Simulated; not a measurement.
# How the lattice of BP takes up heat

BP (space group F4̄3m, No. 216); a = 4.487 Å. The phonons behind the curve were computed with LDA by linear response on a 4 × 4 × 4 mesh of wavevectors (a plane-wave cutoff of 1034 eV and 12 × 12 × 12 k-points).

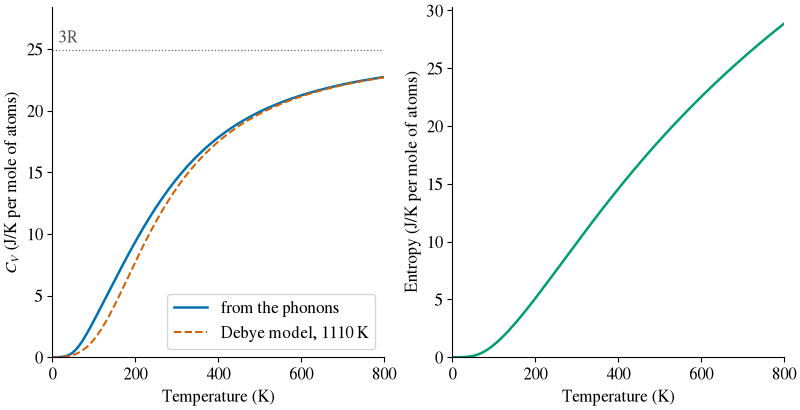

At 300 K the heat capacity is 14.5 J/K per mole of atoms, 58 % of the classical 3R = 24.9. Half of 3R is reached at 257 K and 90 % at 750 K. The highest phonon frequency is 829 cm⁻¹, which corresponds to 1193 K: far below that temperature the stiffest modes are hardly excited. The dashed line is a Debye model with 1110 K, taken from the second moment of the spectrum. It departs most near 145 K, where it is 2.0 J/K lower than the sum over the computed modes. The vibrational entropy at 300 K is 9.9 J/K per mole of atoms. The calculation is harmonic and at constant volume, so a measured heat capacity at constant pressure lies somewhat higher at high temperature.

Cost of the run (DFPT phonons, LDA, BP, 2 atoms, k-mesh 12×12×12, cutoff 1034 eV, q-mesh 4×4×4): 93 s of wall time on 8 threads of Intel Xeon at 2.70GHz, shared host.
